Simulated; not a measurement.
## LiH: single-point calculation

The run: single-point calculation of LiH (I4/mmm, 2 atoms in the cell). Method and program: DFT, PBEsol, all-electron LAPW, scalar-relativistic; levels at fixed fractional wave vectors of a strained or displaced cell, no spin polarisation.

The structure derives from an entry of the Crystallography Open Database. It belongs to a series of runs on one base structure; here: film at in-plane strain +0.005. Figures and captions count atoms from 1; the log counts them from 0 in places.

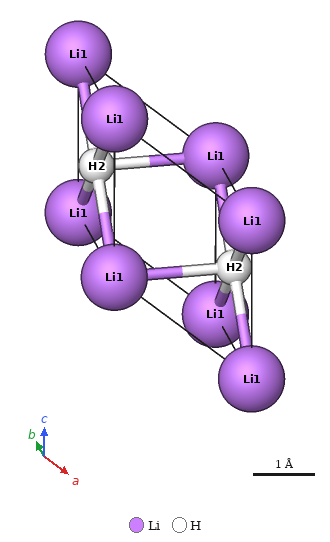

Fig. 1: The structure (ball-and-stick view of the reduced cell, seen at an oblique angle; atoms are numbered from 1 in the order of the input). Near neighbours in the crystal (not all of them lie inside the picture): Li has 6 H at 1.99 to 2.00 Å; H has 6 Li at 1.99 to 2.00 Å.

Input
```yaml
crystal:
  lattice:
    - [2.00032435317, 2.00032435317, 0.0]
    - [-2.00032435317, 2.00032435317, 0.0]
    - [0.0, 2.00032435317, 1.98750054322]
  atoms:
    - { symbol: Li, position: [0.0, 0.0, 0.0] }
    - { symbol: H, position: [0.5, 0.5, 0.0] }
kpoints:
  mp_grid: { grid: [10, 10, 10] }
scf:
  occupations: { method: fixed }
  convergence: { dr2_threshold: 1.0e-10 }
hamiltonian:
  xc: pbesol
  pseudopotentials: { kind: all_electron, lapw: { basis_error: 0.0005 } }
output:
  forces: true
  stress: true
  eigenstates:
    kpoints:
      - [0.0, 0.0, 0.0]
      - [-0.5, 0.5, 0.0]
      - [-0.5, -0.5, -0.5]
      - [0.0, 0.0, -0.5]
      - [0.0, -0.5, -0.5]
      - [0.0, 0.5, 0.0]
      - [-0.5, 0.0, 0.0]
      - [-0.5, 0.0, -0.5]
  eigenvalues: true
```

Command:
```bash
dft run input.yaml --threads 1 --pin off --max-ram 3072MiB --backend cpu --events-out ev --progress --plain --runs-dir out
```

What the program printed
```
LAPW: plane waves up to 7.310 Å⁻¹, error target 5.0e-4 eV per atom; small_component_spin mean_spin; H in spheres of 0.916 Å, 1 of its electrons in bands, Dirac shells []; Li in spheres of 1.072 Å, 3 of its electrons in bands, Dirac shells [] (how accurate: hamiltonian.pseudopotentials.lapw.basis_error, Limitations)
Engine: dft, x86_64-unknown-linux-gnu
Pseudopotentials: kind: all_electron
Pseudopotential: Li, LAPW, valence charge 3, lapw/all_electron/scalar/gaussian/Li, Koelling and Harmon's equation, gaussian nucleus
Pseudopotential: H, LAPW, valence charge 1, lapw/all_electron/scalar/gaussian/H, Koelling and Harmon's equation, gaussian nucleus
Functional definition: PBEsol
  exchange = pbesol_x
  correlation = pbesol_c
davidson cushion auto → on  (no smearing: the cushion is to keep the highest requested band from converging to the state above it; pin scf.eigensolver.cushion to override)
Crystal: 2 atoms, lattice volume = 15.905 Å³
Basis set: ecut = 203.60848533534084 eV, 113 PW (Γ), exchange–correlation at level 2
Bands: 6, of which v1, the nominal top of the filled ones, is band 2 counted from 1 (1 counted from 0)
Symmetry: 16 space group operations
Space group: I4/mmm (ITA 139), of the structure as read, at distance tolerance 2.5e-5 Å
k-points: 102 of 1000
Non-local potential: Li, projectors of the file, none
Non-local potential: H, projectors of the file, none
Initial density: superposition of atomic densities (chi_scale 0.1, normalization cell, long waves kept (reshape's long-wave potential 0.00 eV rms))
Initial wavefunctions: plane waves of lowest kinetic energy (no species holds an atomic orbital)
Functional: x = pbesol(κ = 0.804, μ = 0.12345679012345678), c = pbesol(β = 0.046)
iter 1 solved again at ethr=8.36e-3 eV; its pass at ethr=1.00e-1 eV (dr2=3.34e-1 eV) is discarded
SCF iter   1: F=—  HF=-219.735637 eV  |F-HF|=—  |Δ(HF+E_count)|=         —  Δρ=4.58e-2  dr2=3.34e-1  ethr=8.36e-3  ⟨swp⟩=2.0  Hψ=4892  notcnv=0
preconditioner: auto → none  [insulator: Δε(μ)=3.528 eV  Ē_g=14.666 eV  n_scr=0 (ndim 8)  ℏωp=13.2 eV  f_vac=0.000  ε∞_Penn≈1.8]
SCF iter   2: F=—  HF=-219.527191 eV  |F-HF|=—  |Δ(HF+E_count)|=   2.08e-1  Δρ=1.55e-2  dr2=3.87e-2  ethr=8.36e-3  ⟨swp⟩=2.0  Hψ=1836  notcnv=0
iter 3 solved again at ethr=1.99e-6 eV; its pass at ethr=9.66e-4 eV (dr2=7.96e-5 eV) is discarded
SCF iter   3: F=—  HF=-219.506533 eV  |F-HF|=—  |Δ(HF+E_count)|=   2.07e-2  Δρ=7.90e-4  dr2=7.94e-5  ethr=1.99e-6  ⟨swp⟩=3.0  Hψ=3712  notcnv=0  defer=1
SCF iter   4: F=—  HF=-219.506719 eV  |F-HF|=—  |Δ(HF+E_count)|=         —  Δρ=9.64e-5  dr2=1.50e-6  ethr=1.98e-6  ⟨swp⟩=3.0  Hψ=2243  notcnv=0
the basis was enlarged: its passes take 45.1 KiB over the memory plan, 1 of 1 planned eigensolver slots
SCF iter   5: F=—  HF=-219.506718 eV  |F-HF|=—  |Δ(HF+E_count)|=   4.08e-7  Δρ=2.29e-6  dr2=6.97e-10  ethr=3.76e-8  ⟨swp⟩=2.0  Hψ=1837  notcnv=0
SCF iter   6: F=-219.506718 eV  HF=-219.506718 eV  |F-HF|=1.14e-10  |Δ(HF+E_count)|=   1.15e-8  Δρ=1.08e-7  dr2=1.31e-12  ethr=1.74e-11  ⟨swp⟩=4.0  Hψ=2626  notcnv=0
SCF 1 converged in 6 iterations: F = -219.506718 eV  dr2 = 1.31e-12
NSCF: frozen V_eff on 8 k-points
SCF converged after 6 iterations
Free energy (F): -219.506718 eV
Harris-Foulkes:  -219.506718 eV  (|F-HF|=1.14e-10)
Internal energy: -219.506718 eV  (E = F + TS)
E sigma→0 (E₀):  -219.506718 eV
Fermi energy:    0.750326 eV
--- Per-component energies (eV) ---
  E_band       = -89.356499
  E_kinetic    = 216.784116
  E_xc         = -59.180061
  E_electrostatic = -377.110773  (all electrons and nuclei)
  E_smearing   = -0.000000  (= −TS)
  E_closure    = 0.000000  (closes the sum)
  E_atoms      = -213.275044  (free atoms, spherical and without spin; not in F)
  Σ components = -219.506718   (vs F -219.506718, Δ=0.00e0)
  Basis errors (estimates in eV, not in F): energy 1.5e-4 per atom: plane waves 1.4e-4 (7.6e-5 summed), levels above the bands 0.0e0, relativity 4.4e-10, radial functions 1.4e-5, core shells 0.0e0; eigenvalues (radial functions only) 4.4e-4; not estimated: angular momenta, meshes, grids; target (lapw.basis_error) 5.0e-4; muffin-tin radii H 0.916 Å, Li 1.072 Å
--- Forces (eV/Å), atoms counted from 1 ---
  atom   1  Li     0.00000000     0.00000000     0.00000000
  atom   2  H      0.00000000     0.00000000     0.00000000
  max |Σ_I F_I| component: 1.48e-31 eV/Å
--- Stress (GPa, compression-positive) ---
       -0.530134       0.000000       0.000000
        0.000000      -0.530134       0.000000
        0.000000       0.000000      -0.030253
  P = ⅓ Tr σ = -0.3635 GPa (-3.635 kbar)
--- Band table (eV; the first three rows and the last of 102) ---
  k-point 0: bands = ["-43.0067", "-4.8728", "16.9717", "18.5706", "18.6268", "18.6268"]
  k-point 1: bands = ["-43.0000", "-4.6319", "15.6432", "16.9076", "16.9076", "19.4427"]
  k-point 2: bands = ["-42.9827", "-3.8907", "12.9856", "14.5760", "14.5760", "17.8253"]
  k-point 101: bands = ["-42.9392", "0.4743", "4.9208", "6.7724", "12.3152", "18.4355"]
```

Key numbers

```tsv
quantity	value
outcome	converged
space group (tolerance 0.01 Å)	I4/mmm (139)
electrons in bands (core shells apart)	4
free energy	−219.5067 eV
Fermi energy	0.750 eV
gap on the k-point mesh	2.68 eV
pressure	−0.36 GPa
largest force (length of the vector)	under 0.001 eV/Å
hardware	1 thread of Intel Xeon (Granite Rapids), 64 GiB of memory available, shared host
wall time	1.7 s
peak memory	0.27 GiB
```
